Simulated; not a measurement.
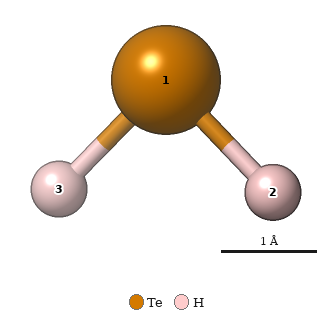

*The input geometry (ball-and-stick view, seen at a tilt; atoms are numbered from 1 in the order of the input).*

Run report: H$_{2}$Te, single-point calculation

The run: single-point calculation of H$_{2}$Te. Method and program: RKS wB97M-V/def2-TZVPPD.

The geometry is one partner of a complex, in the basis of both. The input adds 5 ghost centres (basis functions without nuclei or electrons, not drawn) at the places of a partner molecule, so the energy is that in the basis of the pair. The geometry comes from this level: PBE0-D4/def2-TZVP.

Input file:
```yaml
crystal:
  periodic: [false, false, false]
  atoms:
    - {symbol: Te, position_ang: [-0.303742, -0.400872, 2.907299]}
    - {symbol: H, position_ang: [0.154254, 1.101767, 2.384727]}
    - {symbol: H, position_ang: [0.499750, -1.096498, 1.638304]}
basis:
  gaussian:
    orbitals: "def2-TZVPPD.json"
    ghost_atoms:
      - {symbol: C, position_ang: [-0.070602, 0.079678, -1.385913]}
      - {symbol: H, position_ang: [0.831963, 0.568184, -1.018863]}
      - {symbol: H, position_ang: [-0.890847, 0.261725, -0.692251]}
      - {symbol: H, position_ang: [0.104128, -0.993167, -1.466014]}
      - {symbol: H, position_ang: [-0.325004, 0.479183, -2.367289]}
hamiltonian: {xc: {name: wB97M-V}}
```

Run on 4 threads of Intel Xeon, 31 GiB of memory available, shared host.

Launch command:
```bash
dft run in.yaml --threads 4 --pin off --events-out ev --progress --plain --max-ram 9574MiB
```

Log:
```
Functional definition: wB97M-V
  name "wB97M-V"
  cite "Mardirossian & Head-Gordon, J. Chem. Phys. 144, 214110 (2016) doi:10.1063/1.4952647"
  cite "Becke, J. Chem. Phys. 107, 8554 (1997) doi:10.1063/1.475007"
  cite "Vydrov & Van Voorhis, J. Chem. Phys. 133, 244103 (2010) doi:10.1063/1.3521275"
  # Of w^i u^j: cxij and so on, Table III.
  parameter omega = 0.3/bohr
  parameter cx = 0.15
  parameter cx01 = 1.007
  parameter cx10 = 0.259
  parameter css00 = 0.443
  parameter css04 = -1.437
  parameter css10 = -4.535
  parameter css20 = -3.390
  parameter css43 = 4.278
  parameter cos00 = 1.000
  parameter cos10 = 1.358
  parameter cos20 = 2.924
  parameter cos21 = -8.812
  parameter cos60 = -1.390
  parameter cos61 = 9.142
  parameter b = 6.0
  parameter c = 0.01
  gx(w, u) = 1 - cx + cx01*u + cx10*w
  gss(w, u) = css00 + css04*u^4 + css10*w + css20*w^2 + css43*w^4*u^3
  gos(w, u) = cos00 + cos10*w + (cos20 + cos21*u)*w^2 + (cos60 + cos61*u)*w^6
  exchange = spin_sum(e_x_unif_sr(omega)*gx(b97_w, b97_u_x)) + cx*exact_x_sr(omega) + exact_x_lr(omega)
  correlation = spin_sum(e_c_pw_mod_same_spin*gss(b97_w, b97_u_same))
      + integral(e_c_pw_mod_opposite_spin*gos(b97_w_opposite, b97_u_opposite)) + vv10(b, c)
956 factors; their error is unknown
314 factors; integrals over basis functions are off by at most 6.1e-5 eV
mean field evaluation 1: about -7324.2977 eV, gradient 5.6e0 eV
mean field evaluation 2: about -7324.4504 eV, gradient 3.1e0 eV
mean field evaluation 4: about -7324.4743 eV, gradient 2.1e-1 eV
mean field evaluation 8: about -7324.5720 eV, gradient 6.8e-2 eV
mean field -7324.57201495 eV, -269.1730567763 hartree, gradient 3.7e-5 eV, S^2 0.000000; 0 other end points of the search recorded, 0 dependent functions left out
reference -7324.57206912 eV, -269.1730587667 hartree; 13, 13 occupied and 185, 185 virtual orbitals, 956 factors
Total energy: -7324.57206912 eV, -269.1730587667 hartree
```

Results in brief:

| quantity | value |
| --- | --- |
| outcome | converged |
| total energy | −7324.5721 eV |
| SCF solution under orbital rotations | stable |
| wall time | 1.9 s (CPU time 6.6 s) |
| peak memory | 0.5 GiB |
